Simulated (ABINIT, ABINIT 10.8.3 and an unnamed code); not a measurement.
## Do two plane-wave codes agree on CdF2 (Fm-3m)?

Wanted: a cross-check of GW on CdF2 (Fm-3m) between programs and kinds of potentials.

Main program and level: ABINIT 10.8.3 and the unnamed code; PBE and many-body steps on it, plane waves.

### 1. The structure

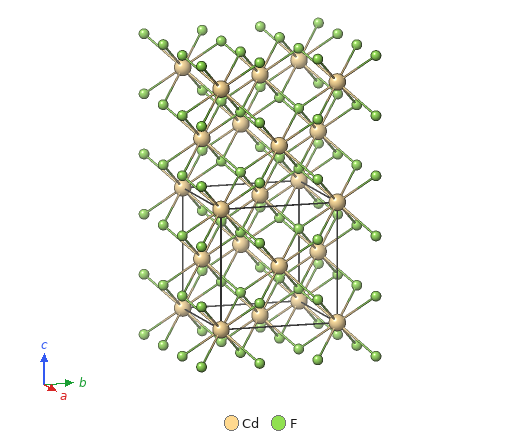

The cell as given, slightly off an axis (cadmium orange, fluorine green). 1×1×2 cells are drawn. This picture shows the conventional cell, with its axes. Some periodic images of atoms are drawn too.

Coordinates:

```cif
data_structure
_symmetry_space_group_name_H-M 'P 1'
_symmetry_Int_Tables_number 1
_cell_length_a 3.8099
_cell_length_b 3.8099
_cell_length_c 3.8099
_cell_angle_alpha 60.000
_cell_angle_beta 60.000
_cell_angle_gamma 60.000
_cell_volume 39.10
loop_
_atom_site_label
_atom_site_type_symbol
_atom_site_fract_x
_atom_site_fract_y
_atom_site_fract_z
_atom_site_occupancy
Cd1 Cd 0.00000 0.00000 0.00000 1
F2 F 0.25000 0.25000 0.25000 1
F3 F 0.75000 0.75000 0.75000 1
```

The cell and positions come from the Crystallography Open Database and are kept as given unless a step says otherwise.

### 2. Empty states on the mesh, 6×6×6 mesh, 276 bands

This step: ABINIT 10.8.3; DFT, PBE, plane waves, norm-conserving pseudopotentials.

The sums over transitions need many empty states on a uniform mesh; this step solves for them.

Contents of run.abi:

```
acell 3*1.0 Angstrom
rprim 
  0.000000000000 2.694000000000 2.694000000000
  2.694000000000 -0.000000000000 2.694000000000
  2.694000000000 2.694000000000 -0.000000000000
ntypat 2
znucl 48 9
natom 3
typat 1 2 2
xred 
  0.000000000000 0.000000000000 0.000000000000
  0.250000000000 0.250000000000 0.250000000000
  0.750000000000 0.750000000000 0.750000000000
pp_dirpath "pseudos"
pseudos "Cd.upf, F.upf"
ecut 47
ngkpt 6 6 6
nshiftk 1
shiftk 0 0 0
kptopt 1
chksymbreak 0
irdden 1
istwfk *1
nband 276
prtvol 0
optdriver 6
gwr_task "HDIAGO"
paral_kgb 0
occopt 1
indata_prefix "in"
outdata_prefix "out"
tmpdata_prefix "tmp"
```

Run with:

```console
$ OMP_NUM_THREADS=1 mpirun -n 8 abinit run.abi > log
```

Output:

```text
.Version 10.8.3 of ABINIT. v10.8.2 released Aug 2026.

 Symmetries : space group Fm -3 m (#225); Bravais cF (face-center cubic)
[... echo of the input left out ...]
== DATASET  1 ==================================================================
-   mpi_nproc: 8, omp_nthreads: 1 (-1 if OMP is not activated)

--- !DatasetInfo
iteration_state: {dtset: 1, }
dimensions: {natom: 3, nkpt: 16, mband: 276, nsppol: 1, nspinor: 1, nspden: 1, mpw: 4092, }
cutoff_energies: {ecut:  47.0, pawecutdg:  -1.0, }
[...]
Indirect band gap semiconductor
 Fundamental gap:     3.143 (eV)
   VBM:     3.116 (eV) at k: [-3.3333E-01,  5.0000E-01,  1.6667E-01]
   CBM:     6.259 (eV) at k: [ 0.0000E+00,  0.0000E+00,  0.0000E+00]
 Direct gap:         3.619 (eV) at k: [ 0.0000E+00,  0.0000E+00,  0.0000E+00]

== END DATASET(S) ==============================================================
================================================================================

 -outvars: echo values of variables after computation  --------
           etotal      0.0000000000E+00
            nband         276
             nkpt          16
          spgroup         225
 [... the other variables as echoed above ...]

 Calculation completed.
```

Run time: 86 s. Hardware: 8 MPI ranks of Arm Neoverse V2, shared host; peak memory 7.6 GiB; 11 min of CPU time.

Numbers from this step:

| Item | Value |
| --- | --- |
| gap | 3.143 eV |
| k of the valence top | -0.3333, 0.5, 0.1667 |
| k of the conduction bottom | 0, 0, 0 |
| least direct gap | 3.619 eV |
| k points computed | 16 |
| lowest point of the top converged band, above the valence top | 189.8734 eV |

On this mesh the gap is 3.143 eV.

The density comes from a self-consistent run that is not shown.

### 3. Screening, 6×6×6 mesh, 119 bands, screening to 176.9 eV

The RPA dielectric matrix is built and inverted for each q.

This step: RPA screening on PBE, plane waves, norm-conserving pseudopotentials.

Edit run.abi of step 2 so:

```diff
@@ -21,10 +21,11 @@
 chksymbreak 0
-irdden 1
 istwfk *1
-nband 276
-prtvol 0
-optdriver 6
-gwr_task "HDIAGO"
-paral_kgb 0
 occopt 1
+irdwfk 1
+optdriver 3
+nband 119
+ecuteps 6.5
+inclvkb 2
+awtr 1
+symchi 1
 indata_prefix "in"
```

Output:

```text
.Version 10.8.3 of ABINIT. v10.8.2 released Aug 2026.

 Symmetries : space group Fm -3 m (#225); Bravais cF (face-center cubic)
[... echo of the input left out ...]
== DATASET  1 ==================================================================
-   mpi_nproc: 8, omp_nthreads: 1 (-1 if OMP is not activated)

--- !DatasetInfo
iteration_state: {dtset: 1, }
dimensions: {natom: 3, nkpt: 16, mband: 119, nsppol: 1, nspinor: 1, nspden: 1, mpw: 4092, }
cutoff_energies: {ecut:  47.0, pawecutdg:  -1.0, }
electrons: {nelect:   3.40000000E+01, charge:   0.00000000E+00, occopt:   1.00000000E+00, tsmear:   1.00000000E-02, }

 SCREENING: Calculation of the susceptibility and dielectric matrices

 Based on a program developped by R.W. Godby, V. Olevano, G. Onida, and L. Reining.
 Incorporated in ABINIT by V. Olevano, G.-M. Rignanese, and M. Torrent.
.Using double precision arithmetic ; gwpc =  8

[... cell and pseudopotentials left out ...]
--------------------------------------------------------------------------------

 ==== K-mesh for the wavefunctions ====
 Number of points in the irreducible wedge :    16
[... list of points left out ...]
 Together with 48 symmetry operations and time-reversal symmetry
 yields   216 points in the full Brillouin Zone.

 ==== Q-mesh for the screening function ====
 Number of points in the irreducible wedge :    16
[... list of points left out ...]
 Together with 48 symmetry operations and time-reversal symmetry
 yields   216 points in the full Brillouin Zone.

 setmesh: FFT mesh size selected  =    32x   32x   32
          total number of points  =        32768

 vcoul_init : cutoff-mode = AUXILIARY_FUNCTION
 q-points for optical limit:   1
     1)      0.000010    0.000020    0.000030

- screening: taking advantage of time-reversal symmetry
- Maximum band index for partially occupied states nbvw = 17
- Remaining bands to be divided among processors   nbcw = 102
- Number of bands treated by each node ~12

 Number of electrons calculated from density =   34.0000; Expected =   34.0000
 average of density, n =  0.128843
 r_s =    1.2282
 omega_plasma =   34.6246 [eV]

 calculating chi0 at frequencies [eV] :
  1    0.000000E+00    0.000000E+00
  2    0.000000E+00    3.462465E+01

--------------------------------------------------------------------------------
  q-point number  1        q = ( 0.000000, 0.000000, 0.000000) [r.l.u.]
--------------------------------------------------------------------------------
[... chi0 elements left out ...]
 For q-point:  0.000010 0.000020 0.000030
  dielectric constant =   2.7379
  dielectric constant without local fields =   2.9011

  Average fulfillment of the sum rule on Im[epsilon] for q-point    1 :     64.45  [%]
[... wings left out ...]
  q-point number  2        q = ( 0.166667, 0.000000, 0.000000) [r.l.u.]
--------------------------------------------------------------------------------
[... chi0 elements left out ...]
  Average fulfillment of the sum rule on Im[epsilon] for q-point    2 :     80.70  [%]

 [... 14 further q-points ...]
```

It took 2 min on 8 MPI ranks; peak memory 3.2 GiB; 16 min of CPU time.

This step gave:

```yaml
eps_infinity_with_local_fields_on_this_mesh_along_the_program_s_q_direction: 2.738
the_same_without_local_fields: 2.901
plasma_frequency: 34.62 eV
plane_waves_in_the_screening_matrix: 181
```

Local fields lower ε∞ by 6 %.

### 4. ABINIT, norm-conserving, Godby-Needs plasmon pole

The self-energy is evaluated for the states that the input lists, and the levels follow from it, in one-shot runs by the linearised quasiparticle equation.

This step: G0W0 on PBE, plane waves, norm-conserving pseudopotentials.

Edit run.abi of step 3 so:

```diff
@@ -24,8 +24,17 @@
 irdwfk 1
-optdriver 3
+optdriver 4
 nband 119
+gwcalctyp 0
+ecutsigx 47
+symsigma 1
+nkptgw 2
+kptgw 
+  -0.3333333333 0.5000000000 0.1666666667
+  0.0000000000 0.0000000000 0.0000000000
+bdgw 
+  16 19
+  15 21
 ecuteps 6.5
-inclvkb 2
-awtr 1
-symchi 1
+irdscr 1
+ppmodel 1
 indata_prefix "in"
```

Output:

```text
.Version 10.8.3 of ABINIT. v10.8.2 released Aug 2026.

 Symmetries : space group Fm -3 m (#225); Bravais cF (face-center cubic)
[... echo of the input left out ...]
== DATASET  1 ==================================================================
-   mpi_nproc: 8, omp_nthreads: 1 (-1 if OMP is not activated)

--- !DatasetInfo
iteration_state: {dtset: 1, }
dimensions: {natom: 3, nkpt: 16, mband: 119, nsppol: 1, nspinor: 1, nspden: 1, mpw: 4092, }
cutoff_energies: {ecut:  47.0, pawecutdg:  -1.0, }
electrons: {nelect:   3.40000000E+01, charge:   0.00000000E+00, occopt:   1.00000000E+00, tsmear:   1.00000000E-02, }

 SIGMA: Calculation of the GW corrections

 Based on a program developped by R.W. Godby, V. Olevano, G. Onida, and L. Reining.
 Incorporated in ABINIT by V. Olevano, G.-M. Rignanese, and M. Torrent.
.Using double precision arithmetic ; gwpc =  8

[... cell and pseudopotentials left out ...]
--------------------------------------------------------------------------------

 ==== K-mesh for the wavefunctions ====
 Number of points in the irreducible wedge :    16
[... list of points left out ...]
 Together with 48 symmetry operations and time-reversal symmetry
 yields   216 points in the full Brillouin Zone.

 ==== Q-mesh for screening function ====
 Number of points in the irreducible wedge :    16
[... list of points left out ...]
 Together with 48 symmetry operations and time-reversal symmetry
 yields   216 points in the full Brillouin Zone.

 vcoul_init : cutoff-mode = AUXILIARY_FUNCTION
 q-points for optical limit:   1
     1)      0.000010    0.000020    0.000030
 setmesh: FFT mesh size selected  =    45x   45x   45
          total number of points  =        91125

 Number of electrons calculated from density =   34.0000; Expected =   34.0000
 average of density, n =  0.128843
 r_s =    1.2282
 omega_plasma =   34.6246 [eV]

 === KS Band Gaps ===
  >>>> For spin  1
   Minimum direct gap =   3.6194 [eV], located at k-point      :   0.0000  0.0000  0.0000
   Fundamental gap    =   3.1435 [eV], Top of valence bands at :  -0.3333  0.5000  0.1667
                                       Bottom of conduction at :   0.0000  0.0000  0.0000
 SIGMA fundamental parameters:
 PLASMON POLE MODEL  1
 number of plane-waves for SigmaX                 4015
 number of plane-waves for SigmaC and W            181
 number of plane-waves for wavefunctions          4015
 number of bands                                   119
 number of independent spin polarizations            1
 number of spinorial components                      1
 number of k-points in IBZ                          16
 number of q-points in IBZ                          16
 number of symmetry operations                      48
 number of k-points in BZ                          216
 number of q-points in BZ                          216
 number of frequencies for dSigma/dE                 9
 frequency step for dSigma/dE [eV]                0.25
 number of omega for Sigma on real axis              0
 max omega for Sigma on real axis  [eV]           0.00
 zcut for avoiding poles [eV]                     0.10

 EPSILON^-1 parameters (SCR file):
 dimension of the eps^-1 matrix on file            181
 dimension of the eps^-1 matrix used               181
 number of plane-waves for wavefunctions          4015
 number of bands                                   119
 number of q-points in IBZ                          16
 number of frequencies                               2
 number of real frequencies                          1
 number of imag frequencies                          1

 matrix elements of self-energy operator (all in [eV])

 Perturbative Calculation

--- !SelfEnergy_ee
iteration_state: {dtset: 1, }
kpoint     : [  -0.333,    0.500,    0.167, ]
spin       : 1
KS_gap     :    8.104
QP_gap     :   11.365
Delta_QP_KS:    3.261
data: !SigmaeeData |
     Band     E0 <VxcDFT>   SigX SigC(E0)      Z dSigC/dE  Sig(E)    E-E0       E
       16   2.556 -23.170 -30.675   5.736   0.793  -0.261 -24.573  -1.403   1.154
       17   3.116 -24.363 -31.626   5.549   0.803  -0.245 -25.739  -1.376   1.739
       18  11.220 -16.654 -10.660  -3.790   0.855  -0.170 -14.770   1.884  13.104
       19  13.841 -12.430  -7.075  -3.990   0.866  -0.155 -11.248   1.182  15.023

--- !SelfEnergy_ee
iteration_state: {dtset: 1, }
kpoint     : [   0.000,    0.000,    0.000, ]
spin       : 1
KS_gap     :    3.619
QP_gap     :    6.079
Delta_QP_KS:    2.459
data: !SigmaeeData |
     Band     E0 <VxcDFT>   SigX SigC(E0)      Z dSigC/dE  Sig(E)    E-E0       E
       15   2.640 -24.993 -32.399   5.400   0.816  -0.226 -26.630  -1.637   1.003
       16   2.640 -24.993 -32.399   5.400   0.816  -0.226 -26.630  -1.637   1.003
       17   2.640 -24.993 -32.399   5.400   0.816  -0.226 -26.630  -1.637   1.003
       18   6.259 -12.403  -8.016  -3.447   0.875  -0.143 -11.581   0.823   7.082
       19  15.876 -10.203  -4.681  -4.287   0.877  -0.140  -9.120   1.083  16.958
       20  15.876 -10.203  -4.681  -4.287   0.877  -0.140  -9.120   1.083  16.958
       21  15.876 -10.203  -4.681  -4.287   0.877  -0.140  -9.120   1.083  16.958

== END DATASET(S) ==============================================================
================================================================================

 -outvars: echo values of variables after computation  --------
           etotal      0.0000000000E+00
            nband         119
             nkpt          16
          spgroup         225
 [... the other variables as echoed above ...]

 Calculation completed.
```

Elapsed: 13 s, on 8 MPI ranks; peak memory 2.5 GiB; 99 s of CPU time.

Numbers from this step:

```yaml
g0w0_gap_on_the_points_computed: 5.343 eV
starting_gap_on_the_mesh: 3.143 eV
k_of_the_valence_top: -0.3333, 0.5, 0.1667
k_of_the_conduction_bottom: 0, 0, 0
z_at_the_valence_top: 0.803
z_at_the_conduction_bottom: 0.875
least_direct_g0w0_gap_on_the_computed_points: 6.079 eV
```

The gap on the mesh goes from 3.14 eV to 5.34 eV, a correction of +2.20 eV.

### 5. Screening, 6×6×6 mesh, 119 bands, screening to 176.9 eV

This step: RPA screening on PBE, plane waves, norm-conserving pseudopotentials.

Edit run.abi of step 4 so:

```diff
@@ -24,17 +24,14 @@
 irdwfk 1
-optdriver 4
+optdriver 3
 nband 119
-gwcalctyp 0
-ecutsigx 47
-symsigma 1
-nkptgw 2
-kptgw 
-  -0.3333333333 0.5000000000 0.1666666667
-  0.0000000000 0.0000000000 0.0000000000
-bdgw 
-  16 19
-  15 21
 ecuteps 6.5
-irdscr 1
-ppmodel 1
+inclvkb 2
+awtr 1
+symchi 1
+gwcalctyp 2
+nfreqre 16
+freqremax 40 eV
+nfreqim 8
+spmeth 1
+nomegasf 120
 indata_prefix "in"
```

Output:

```text
.Version 10.8.3 of ABINIT. v10.8.2 released Aug 2026.

 Symmetries : space group Fm -3 m (#225); Bravais cF (face-center cubic)
[... echo of the input left out ...]
== DATASET  1 ==================================================================
-   mpi_nproc: 8, omp_nthreads: 1 (-1 if OMP is not activated)

--- !DatasetInfo
iteration_state: {dtset: 1, }
dimensions: {natom: 3, nkpt: 16, mband: 119, nsppol: 1, nspinor: 1, nspden: 1, mpw: 4092, }
cutoff_energies: {ecut:  47.0, pawecutdg:  -1.0, }
electrons: {nelect:   3.40000000E+01, charge:   0.00000000E+00, occopt:   1.00000000E+00, tsmear:   1.00000000E-02, }

 SCREENING: Calculation of the susceptibility and dielectric matrices

 Based on a program developped by R.W. Godby, V. Olevano, G. Onida, and L. Reining.
 Incorporated in ABINIT by V. Olevano, G.-M. Rignanese, and M. Torrent.
.Using double precision arithmetic ; gwpc =  8

[... cell and pseudopotentials left out ...]
--------------------------------------------------------------------------------

 ==== K-mesh for the wavefunctions ====
 Number of points in the irreducible wedge :    16
[... list of points left out ...]
 Together with 48 symmetry operations and time-reversal symmetry
 yields   216 points in the full Brillouin Zone.

 ==== Q-mesh for the screening function ====
 Number of points in the irreducible wedge :    16
[... list of points left out ...]
 Together with 48 symmetry operations and time-reversal symmetry
 yields   216 points in the full Brillouin Zone.

 setmesh: FFT mesh size selected  =    32x   32x   32
          total number of points  =        32768

 vcoul_init : cutoff-mode = AUXILIARY_FUNCTION
 q-points for optical limit:   1
     1)      0.000010    0.000020    0.000030

- screening: taking advantage of time-reversal symmetry
- Maximum band index for partially occupied states nbvw = 17
- Remaining bands to be divided among processors   nbcw = 102
- Number of bands treated by each node ~12

 Number of electrons calculated from density =   34.0000; Expected =   34.0000
 average of density, n =  0.128843
 r_s =    1.2282
 omega_plasma =   34.6246 [eV]

 calculating chi0 at frequencies [eV] :
  1    0.000000E+00    0.000000E+00
  2    2.666667E+00    0.000000E+00
  3    5.333333E+00    0.000000E+00
[...]
23    0.000000E+00    8.818295E+01
 24    0.000000E+00    1.241626E+02

--------------------------------------------------------------------------------
  q-point number  1        q = ( 0.000000, 0.000000, 0.000000) [r.l.u.]
--------------------------------------------------------------------------------
[... chi0 elements left out ...]
  [... further frequencies ...]

 No. of calculated frequencies >  15, stop printing
 For q-point:  0.000010 0.000020 0.000030
  dielectric constant =   2.7612
  dielectric constant without local fields =   2.9254

  Average fulfillment of the sum rule on Im[epsilon] for q-point    1 :     64.45  [%]
[... wings left out ...]
  q-point number  2        q = ( 0.166667, 0.000000, 0.000000) [r.l.u.]
--------------------------------------------------------------------------------
[... chi0 elements left out ...]
  [... further frequencies ...]

 No. of calculated frequencies >  15, stop printing
  Average fulfillment of the sum rule on Im[epsilon] for q-point    2 :     80.71  [%]

 [... 14 further q-points ...]
```

It took 2.8 min on 8 MPI ranks; peak memory 3.5 GiB.

This step gave:

```yaml
eps_infinity_with_local_fields_on_this_mesh_along_the_program_s_q_direction: 2.761
the_same_without_local_fields: 2.925
plasma_frequency: 34.62 eV
plane_waves_in_the_screening_matrix: 181
```

(Part 1 of 2 ends here.)

[Paths, hosts, dates, memory and timing lines, banners, echoed tables and standing remarks are left out of the program output.]

[Logs are printed without paths, hosts, clocks, repeated set-up lines and the standing remarks that a program may print on its own settings, such as how far it seeks lower states.]

[Runs of the session that timed out or met a known fault of the program may be left out.]

[Hosts, paths, dates, database ids (printed as entryN), source tags and the programs' standing remarks are cut or masked in the printed files.]

[G0W0 gaps are taken among the corrected bands and points alone; a level outside them can change the order at an edge.]

[Where the unnamed code stands beside ABINIT at settings called matched, ABINIT's density can come from a denser mesh and the files from another edition; pairs whose starting gaps differed by over 0.03 eV were left out, so agreement reads better than it is.]
